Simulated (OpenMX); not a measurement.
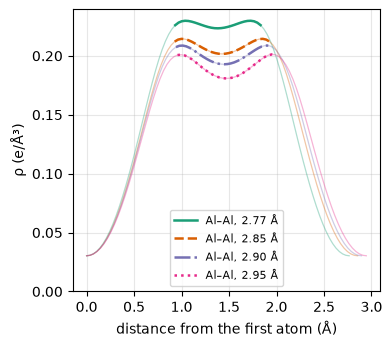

Figure. Al. Valence charge density (pseudo) along straight lines between neighbouring atoms. Thin, pale parts lie inside the atomic spheres.

Space group P-1; changed on purpose from its base cell (cell strained at random at fixed volume); computed pressure about −2 GPa in this cell.

All numbers below come from OpenMX 3.8.5, OpenMX Kohn-Sham DFT of a periodic cell, LDA, OpenMX 2013 PBE set.

In a pseudopotential calculation such maps are meaningful between the atoms, not at the nuclei.

```
Al
1.0
    -1.94859    1.96212    0.02210
     0.07132    2.01133   -2.02387
    -2.00480   -0.07832   -2.03087
Al
1
Direct
  0.00000 0.00000 0.00000
```

Q: Compare the contacts.

A: Al–Al (2.77 Å): ρ at the midpoint is about 0.22 e/Å³.
Al–Al (2.85 Å): ρ at the midpoint is about 0.2 e/Å³.
Al–Al (2.90 Å): the density is about 0.19 e/Å³ at the midpoint.
Al–Al (2.95 Å): ρ is about 0.18 e/Å³ halfway.

Time and hardware: the OpenMX run behind this took 58 s of wall time on one thread of Arm Neoverse V1. The host was shared, so the time is rough.
